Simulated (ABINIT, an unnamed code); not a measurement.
# A GW chain in ABINIT: RbH (Fm-3m), part 2 of 2

Wanted: ground state, empty states, screening and self-energy for RbH (Fm-3m).

ABINIT 10.8.3.22 (patched build); LDA and many-body steps on it, plane waves. Known limits of the many-body steps: not at the basis limit; no spin-orbit coupling.

So far. Step 2 (Ground state): The gap is direct, at (0.500, 0.000, 0.000). Step 3 (Bands along the symmetry lines): The gap is 2.536 eV, as in the run before at this level.

The database entry behind the starting cell differs from later determinations by our own check (0.1 to 0.3 % short, probably kX units), so it need not match the best structure at ambient conditions.

**4. Empty states on the mesh, 4×4×4 mesh, 141 bands**

Level of this step: DFT, LDA, plane waves, norm-conserving pseudopotentials (ABINIT).

The sums over transitions need many empty states on a uniform mesh; this step solves for them.

Contents of run.abi:

```
acell 3*1.0 Angstrom
rprim 
  0.000000000000 3.018500000000 3.018500000000
  3.018500000000 0.000000000000 3.018500000000
  3.018500000000 3.018500000000 0.000000000000
ntypat 2
znucl 37 1
natom 2
typat 1 2
xred 
  0.000000000000 0.000000000000 0.000000000000
  0.500000000000 0.500000000000 0.500000000000
pp_dirpath "pseudos"
pseudos "Rb.upf, H.upf"
ecut 31
ngkpt 4 4 4
nshiftk 1
shiftk 0 0 0
kptopt 1
chksymbreak 0
iscf -2
irdden 1
istwfk *1
nband 141
nbdbuf 12
tolwfr 1e-09
nstep 60
prtvol 0
indata_prefix "in"
outdata_prefix "out"
tmpdata_prefix "tmp"
```

Command:

```console
$ abinit run.abi > log
```

Numbers of over 12 decimals in the logs are rounded to 6 here.

The log of the run:

```text
.Version 10.8.3.22 of ABINIT. v10.8.2 released Aug 2026.

 Symmetries : space group Fm -3 m (#225); Bravais cF (face-center cubic)
[... echo of the input left out ...]
== DATASET  1 ==================================================================
-   mpi_nproc: 1, omp_nthreads: -1 (-1 if OMP is not activated)

--- !DatasetInfo
iteration_state: {dtset: 1, }
dimensions: {natom: 2, nkpt: 8, mband: 141, nsppol: 1, nspinor: 1, nspden: 1, mpw: 3119, }
cutoff_energies: {ecut:  31.0, pawecutdg:  -1.0, }
electrons: {nelect:   1.00000000E+01, charge:   0.00000000E+00, occopt:   1.00000000E+00, tsmear:   1.00000000E-02, }

 Real(R)+Recip(G) space primitive vectors, cartesian coordinates (Bohr,Bohr^-1):
 R(1)=  0.0000000  5.7041383  5.7041383  G(1)= -0.0876557  0.0876557  0.0876557
 R(2)=  5.7041383  0.0000000  5.7041383  G(2)=  0.0876557 -0.0876557  0.0876557
 R(3)=  5.7041383  5.7041383  0.0000000  G(3)=  0.0876557  0.0876557 -0.0876557
 Unit cell volume ucvol=  3.7119331E+02 bohr^3
 Angles (23,13,12)=  6.00000000E+01  6.00000000E+01  6.00000000E+01 degrees

 getcut: wavevector=  0.0000  0.0000  0.0000  ngfft=  45  45  45
         ecut(hartree)=     31.000   => boxcut(ratio)=   2.17621

--- Pseudopotential description ------------------------------------------------
- Rb Generated using ONCVPSP code by D. R. Hamann
- 37.00000   9.00000  180309                  znucl, zion, pspdat
12 -1012 2 -1 2226                            pspcod,pspxc,lmax,lloc,mmax
     nproj     2     2     2
  pspatm : epsatm=   34.43095479
         --- l  ekb(1:nproj) -->
             0    9.016699   -0.508289
             1    3.217695   -0.387021
             2    1.152608   -1.054299
 pspatm: atomic psp has been read  and splines computed

- H Generated using ONCVPSP code by D. R. Hamann
-  1.00000   1.00000  180309                  znucl, zion, pspdat
12 -1012 1 -1 1180                            pspcod,pspxc,lmax,lloc,mmax
     nproj     2     1     0
  pspatm : epsatm=    0.35439867
         --- l  ekb(1:nproj) -->
[...]
1   -0.275071
 pspatm: atomic psp has been read  and splines computed

--------------------------------------------------------------------------------

================================================================================
 prteigrs : about to open file out_EIG
 Non-SCF case, kpt    1 (  0.00000  0.00000  0.00000), residuals and eigenvalues=
  5.02E-11  2.78E-11  3.85E-11  5.34E-11  6.03E-10  9.20E-10  2.22E-11  1.90E-10
  3.18E-10  2.04E-10  7.91E-10  7.17E-10  6.15E-11  1.73E-10  3.24E-10  4.26E-11
  2.07E-11  1.75E-10  1.39E-11  5.09E-11  6.13E-10  8.06E-11  2.71E-10  1.74E-11
[...]
8.90E-10  2.47E-08  2.50E-05  1.58E-09  1.44E-07
 -9.8069E-01 -3.8849E-01 -3.8849E-01 -3.8849E-01 -9.3776E-02  2.2017E-01
  2.2210E-01  2.2210E-01  2.2210E-01  2.9067E-01  2.9067E-01  3.6560E-01
  3.9415E-01  3.9415E-01  3.9415E-01  6.9404E-01  6.9404E-01  6.9404E-01
[...]
3.4019E+00  3.4019E+00  3.4019E+00  3.4042E+00  3.4042E+00  3.4042E+00
  3.4042E+00  3.4042E+00  3.4042E+00  3.4061E+00  3.4061E+00  3.5673E+00
[...]
prteigrs : prtvol=0 or 1, do not print more k-points.

--- !ResultsGS
iteration_state: {dtset: 1, }
comment   : Summary of ground state results
lattice_vectors:
- [  0.0000000,   5.7041383,   5.7041383, ]
- [  5.7041383,   0.0000000,   5.7041383, ]
- [  5.7041383,   5.7041383,   0.0000000, ]
lattice_lengths: [   8.06687,    8.06687,    8.06687, ]
lattice_angles: [ 60.000,  60.000,  60.000, ] # degrees, (23, 13, 12)
lattice_volume:   3.7119331E+02
convergence: {deltae:  0.000E+00, res2:  0.000E+00, residm:  9.960E-10, diffor:  0.000E+00, }
etotal    :  -2.76958452E+01
entropy   :   0.00000000E+00
fermie    :  -2.02276083E-02
cartesian_stress_tensor: null
pressure_GPa: null
xred      :
- [  0.0000E+00,   0.0000E+00,   0.0000E+00, Rb]
- [  5.0000E-01,   5.0000E-01,   5.0000E-01,  H]
cartesian_forces: null
force_length_stats: {min: null, max: null, mean: null, }

 Integrated electronic density in atomic spheres:
 ------------------------------------------------
 Atom  Sphere_radius  Integrated_density
[...]
================================================================================

 ----iterations are completed or convergence reached----

 Mean square residual over all n,k,spin=   34.827E-11; max=  99.596E-11
 reduced coordinates (array xred) for    2 atoms
       0.000000000000      0.000000000000      0.000000000000
       0.500000000000      0.500000000000      0.500000000000

 cartesian coordinates (angstrom) at end:
    1      0.000000     0.000000     0.000000
    2      3.018500     3.018500     3.018500
 length scales=  1.889726125908  1.889726125908  1.889726125908 bohr
              =  1.000000000000  1.000000000000  1.000000000000 angstroms
 prteigrs : about to open file out_EIG
 Eigenvalues (hartree) for nkpt=   8  k points:
 kpt#   1, nband=141, wtk=  0.01563, kpt=  0.0000  0.0000  0.0000 (reduced coord)
[...]
3.32764    3.32764    3.34072    3.40098    3.40098    3.40098    3.40188    3.40188
   3.40188    3.40420    3.40420    3.40420    3.40424    3.40424    3.40424    3.40614
   3.40614    3.56729    3.56738    3.60480    3.60480
 prteigrs : prtvol=0 or 1, do not print more k-points.

== END DATASET(S) ==============================================================
================================================================================

 -outvars: echo values of variables after computation  --------
            nband         141
             nkpt           8
          spgroup         225
 [... the other variables as echoed above ...]

 Calculation completed.
```

Numbers from this step:

```
gap                                                           : 2.536 eV
k of the valence top                                          : 0.5, 0, 0
k of the conduction bottom                                    : 0.5, 0, 0
least direct gap                                              : 2.536 eV
k points computed                                             : 8
lowest point of the top converged band, above the valence top : 92.3685 eV
```

On this mesh the gap is 2.536 eV.

**5. Screening, 4×4×4 mesh, 129 bands, screening to 176.9 eV**

The RPA dielectric matrix is built and inverted for each q.

This step: RPA screening on LDA, plane waves, norm-conserving pseudopotentials.

Changes to run.abi since step 4:

```diff
@@ -20,10 +20,11 @@
 chksymbreak 0
-iscf -2
-irdden 1
 istwfk *1
-nband 141
-nbdbuf 12
-tolwfr 1e-09
-nstep 60
-prtvol 0
+occopt 1
+irdwfk 1
+optdriver 3
+nband 129
+ecuteps 6.5
+inclvkb 2
+awtr 1
+symchi 1
 indata_prefix "in"
```

Command:

```console
$ abinit run.abi > log
```

The log of the run:

```text
.Version 10.8.3.22 of ABINIT. v10.8.2 released Aug 2026.

 Symmetries : space group Fm -3 m (#225); Bravais cF (face-center cubic)
[... echo of the input left out ...]
== DATASET  1 ==================================================================
-   mpi_nproc: 1, omp_nthreads: -1 (-1 if OMP is not activated)

--- !DatasetInfo
iteration_state: {dtset: 1, }
dimensions: {natom: 2, nkpt: 8, mband: 129, nsppol: 1, nspinor: 1, nspden: 1, mpw: 3119, }
cutoff_energies: {ecut:  31.0, pawecutdg:  -1.0, }
electrons: {nelect:   1.00000000E+01, charge:   0.00000000E+00, occopt:   1.00000000E+00, tsmear:   1.00000000E-02, }

 SCREENING: Calculation of the susceptibility and dielectric matrices

 Based on a program developped by R.W. Godby, V. Olevano, G. Onida, and L. Reining.
 Incorporated in ABINIT by V. Olevano, G.-M. Rignanese, and M. Torrent.
.Using double precision arithmetic ; gwpc =  8

[... cell and pseudopotentials left out ...]
--------------------------------------------------------------------------------

 ==== K-mesh for the wavefunctions ====
 Number of points in the irreducible wedge :     8
[... list of points left out ...]
 Together with 48 symmetry operations and time-reversal symmetry
 yields    64 points in the full Brillouin Zone.

 ==== Q-mesh for the screening function ====
 Number of points in the irreducible wedge :     8
[... list of points left out ...]
 Together with 48 symmetry operations and time-reversal symmetry
 yields    64 points in the full Brillouin Zone.

 setmesh: FFT mesh size selected  =    30x   30x   30
          total number of points  =        27000

 vcoul_init : cutoff-mode = AUXILIARY_FUNCTION
 q-points for optical limit:   1
     1)      0.000010    0.000020    0.000030

- screening: taking advantage of time-reversal symmetry
- Maximum band index for partially occupied states nbvw = 5
- Remaining bands to be divided among processors   nbcw = 124
- Number of bands treated by each node ~124

 Number of electrons calculated from density =   10.0000; Expected =   10.0000
 average of density, n =  0.026940
 r_s =    2.0694
 omega_plasma =   15.8327 [eV]

 calculating chi0 at frequencies [eV] :
  1    0.000000E+00    0.000000E+00
  2    0.000000E+00    1.583272E+01

--------------------------------------------------------------------------------
  q-point number  1        q = ( 0.000000, 0.000000, 0.000000) [r.l.u.]
--------------------------------------------------------------------------------
[... chi0 elements left out ...]
 For q-point:  0.000010 0.000020 0.000030
  dielectric constant =   2.9006
  dielectric constant without local fields =   3.3193

  Average fulfillment of the sum rule on Im[epsilon] for q-point    1 :     90.27  [%]
[... wings left out ...]
  q-point number  2        q = ( 0.250000, 0.000000, 0.000000) [r.l.u.]
--------------------------------------------------------------------------------
[... chi0 elements left out ...]
  Average fulfillment of the sum rule on Im[epsilon] for q-point    2 :     95.62  [%]

 [... 6 further q-points ...]
```

This step gave:

| Property | Result |
| --- | --- |
| ε∞ with local fields, on this mesh, along the program's q direction | 2.901 |
| the same without local fields | 3.319 |
| plasma frequency | 15.83 eV |
| plane waves in the screening matrix | 283 |

Local fields lower ε∞ by 13 %.

**6. Self-energy, 4×4×4 mesh, 129 bands, screening to 176.9 eV**

The self-energy is evaluated for the states that the input lists, and the levels follow from it, in one-shot runs by the linearised quasiparticle equation.

This step: G0W0 on LDA, plane waves, norm-conserving pseudopotentials.

Changes to run.abi since step 5:

```diff
@@ -23,8 +23,17 @@
 irdwfk 1
-optdriver 3
+optdriver 4
 nband 129
+gwcalctyp 0
+ecutsigx 31
+symsigma 1
+nkptgw 2
+kptgw 
+  0.5000000000 0.0000000000 0.0000000000
+  0.0000000000 0.0000000000 0.0000000000
+bdgw 
+  3 8
+  2 9
 ecuteps 6.5
-inclvkb 2
-awtr 1
-symchi 1
+irdscr 1
+ppmodel 1
 indata_prefix "in"
```

Command:

```console
$ abinit run.abi > log
```

The log of the run:

```text
.Version 10.8.3.22 of ABINIT. v10.8.2 released Aug 2026.

 Symmetries : space group Fm -3 m (#225); Bravais cF (face-center cubic)
[... echo of the input left out ...]
== DATASET  1 ==================================================================
-   mpi_nproc: 1, omp_nthreads: -1 (-1 if OMP is not activated)

--- !DatasetInfo
iteration_state: {dtset: 1, }
dimensions: {natom: 2, nkpt: 8, mband: 129, nsppol: 1, nspinor: 1, nspden: 1, mpw: 3119, }
cutoff_energies: {ecut:  31.0, pawecutdg:  -1.0, }
electrons: {nelect:   1.00000000E+01, charge:   0.00000000E+00, occopt:   1.00000000E+00, tsmear:   1.00000000E-02, }

 SIGMA: Calculation of the GW corrections

 Based on a program developped by R.W. Godby, V. Olevano, G. Onida, and L. Reining.
 Incorporated in ABINIT by V. Olevano, G.-M. Rignanese, and M. Torrent.
.Using double precision arithmetic ; gwpc =  8

[... cell and pseudopotentials left out ...]
--------------------------------------------------------------------------------

 ==== K-mesh for the wavefunctions ====
 Number of points in the irreducible wedge :     8
[... list of points left out ...]
 Together with 48 symmetry operations and time-reversal symmetry
 yields    64 points in the full Brillouin Zone.

 ==== Q-mesh for screening function ====
 Number of points in the irreducible wedge :     8
[... list of points left out ...]
 Together with 48 symmetry operations and time-reversal symmetry
 yields    64 points in the full Brillouin Zone.

 vcoul_init : cutoff-mode = AUXILIARY_FUNCTION
 q-points for optical limit:   1
     1)      0.000010    0.000020    0.000030
 setmesh: FFT mesh size selected  =    45x   45x   45
          total number of points  =        91125

 Number of electrons calculated from density =   10.0000; Expected =   10.0000
 average of density, n =  0.026940
 r_s =    2.0694
 omega_plasma =   15.8327 [eV]

 === KS Band Gaps ===
  >>>> For spin  1
   Minimum direct gap =   2.5356 [eV], located at k-point      :   0.5000  0.0000  0.0000
   Fundamental gap    =   2.5356 [eV], Top of valence bands at :   0.5000  0.0000  0.0000
                                       Bottom of conduction at :   0.5000  0.0000  0.0000
 SIGMA fundamental parameters:
 PLASMON POLE MODEL  1
 number of plane-waves for SigmaX                 3119
 number of plane-waves for SigmaC and W            283
 number of plane-waves for wavefunctions          3119
 number of bands                                   129
 number of independent spin polarizations            1
 number of spinorial components                      1
 number of k-points in IBZ                           8
 number of q-points in IBZ                           8
 number of symmetry operations                      48
 number of k-points in BZ                           64
 number of q-points in BZ                           64
 number of frequencies for dSigma/dE                 9
 frequency step for dSigma/dE [eV]                0.25
 number of omega for Sigma on real axis              0
 max omega for Sigma on real axis  [eV]           0.00
 zcut for avoiding poles [eV]                     0.10

 EPSILON^-1 parameters (SCR file):
 dimension of the eps^-1 matrix on file            283
 dimension of the eps^-1 matrix used               283
 number of plane-waves for wavefunctions          3119
 number of bands                                   129
 number of q-points in IBZ                           8
 number of frequencies                               2
 number of real frequencies                          1
 number of imag frequencies                          1

 matrix elements of self-energy operator (all in [eV])

 Perturbative Calculation

--- !SelfEnergy_ee
iteration_state: {dtset: 1, }
kpoint     : [   0.500,    0.000,    0.000, ]
spin       : 1
KS_gap     :    2.536
QP_gap     :    5.102
Delta_QP_KS:    2.567
data: !SigmaeeData |
     Band     E0 <VxcDFT>   SigX SigC(E0)      Z dSigC/dE  Sig(E)    E-E0       E
        3 -10.629 -15.147 -20.890   2.802   0.772  -0.295 -17.418  -2.270 -12.900
        4 -10.629 -15.147 -20.890   2.802   0.772  -0.295 -17.418  -2.270 -12.900
        5  -0.550 -10.050 -13.445   1.303   0.780  -0.282 -11.682  -1.631  -2.181
        6   1.985  -6.866  -2.799  -2.946   0.835  -0.197  -5.930   0.936   2.921
        7   5.472  -8.410  -3.519  -3.264   0.825  -0.212  -7.067   1.343   6.815
        8   5.472  -8.410  -3.519  -3.264   0.825  -0.212  -7.067   1.343   6.815

--- !SelfEnergy_ee
iteration_state: {dtset: 1, }
kpoint     : [   0.000,    0.000,    0.000, ]
spin       : 1
KS_gap     :    8.543
QP_gap     :   10.868
Delta_QP_KS:    2.325
data: !SigmaeeData |
     Band     E0 <VxcDFT>   SigX SigC(E0)      Z dSigC/dE  Sig(E)    E-E0       E
        2 -10.571 -15.220 -20.959   2.798   0.775  -0.291 -17.498  -2.278 -12.849
        3 -10.571 -15.220 -20.959   2.798   0.775  -0.291 -17.498  -2.278 -12.849
        4 -10.571 -15.220 -20.959   2.798   0.775  -0.291 -17.498  -2.278 -12.849
        5  -2.552  -8.347 -12.018   1.631   0.774  -0.292  -9.925  -1.578  -4.130
        6   5.991  -9.057  -4.545  -3.564   0.788  -0.269  -8.310   0.747   6.738
        7   6.044  -8.470  -3.307  -3.435   0.820  -0.219  -7.052   1.418   7.462
        8   6.044  -8.470  -3.307  -3.435   0.820  -0.219  -7.052   1.418   7.462
        9   6.044  -8.470  -3.307  -3.435   0.820  -0.219  -7.052   1.418   7.462

== END DATASET(S) ==============================================================
================================================================================

 -outvars: echo values of variables after computation  --------
           etotal      0.0000000000E+00
            nband         129
             nkpt           8
          spgroup         225
 [... the other variables as echoed above ...]

 Calculation completed.
```

Numbers from this step:

* G0W0 gap on the points computed: 5.102 eV
* starting gap on the mesh: 2.536 eV
* k of the valence top: 0.5, 0, 0
* k of the conduction bottom: 0.5, 0, 0
* Z at the valence top: 0.78
* Z at the conduction bottom: 0.835
* least direct G0W0 gap on the computed points: 5.102 eV

The gap on the mesh goes from 2.54 eV to 5.10 eV, a correction of +2.57 eV.

Limits: finite bands, cutoff and mesh; no spin-orbit coupling. v1 is the top filled band, c1 the lowest empty one. The levels before and after the correction (eV, zero at the valence-band top of each column):

```csv
,conduction bottom,valence top
Kohn-Sham,2.54,0.00
G0W0,5.10,0.00
```

```csv
,level,energy (eV)
Kohn-Sham,(0.5 0 0) v3-v2,-10.079
Kohn-Sham,(0.5 0 0) v1,0.000
Kohn-Sham,(0.5 0 0) c1,2.536
Kohn-Sham,(0.5 0 0) c2-c3,6.023
G0W0,(0.5 0 0) v3-v2,-10.719
G0W0,(0.5 0 0) v1,0.000
G0W0,(0.5 0 0) c1,5.102
G0W0,(0.5 0 0) c2-c3,8.996
```

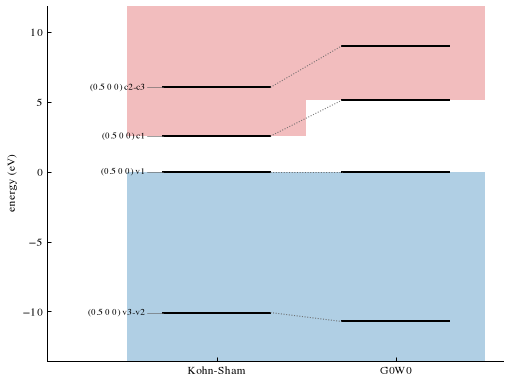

Levels before and after the correction. Shaded: valence and conduction bands.

**8. Results**

| Property | Result |
| --- | --- |
| LDA gap | 2.54 eV, direct |
| G0W0 gap on the mesh | 5.10 eV |
| GW settings | 4×4×4 mesh, 129 bands, screening to 176.9 eV, Godby-Needs plasmon pole |
| known limits | not at the basis limit; no spin-orbit coupling |

What this shows: G0W0 moves the gap on the mesh from 2.54 eV to 5.10 eV (+2.57 eV), with Z of 0.78 and 0.83 at the edges. Local fields lower the RPA ε∞ on this mesh from 3.32 to 2.90. Only 2 of the mesh's irreducible points were corrected, so a valley elsewhere could overtake. Bands and cutoff are finite, so the gap is not at the basis limit. The miss can reach some tenths of an eV and take either sign; the mesh is an error of its own. In the G0W0 run levels were corrected at 2 k points alone, so a gap called «on the mesh» is the least over those, and an edge elsewhere would be missed. The many-body steps are scalar-relativistic: spin-orbit coupling is not in them.

[Paths, hosts, dates, memory and timing lines, banners, echoed tables and standing remarks are left out of the program output.]

[Logs are printed without paths, hosts, clocks, repeated set-up lines and the standing remarks that a program may print on its own settings, such as how far it seeks lower states.]

[Runs of the session that timed out or met a known fault of the program may be left out.]

[Hosts, paths, dates, database ids (printed as entryN), source tags and the programs' standing remarks are cut or masked in the printed files.]

[G0W0 gaps are taken among the corrected bands and points alone; a level outside them can change the order at an edge.]

[Where the unnamed code stands beside ABINIT at settings called matched, ABINIT's density can come from a denser mesh and the files from another edition; pairs whose starting gaps differed by over 0.03 eV were left out, so agreement reads better than it is.]
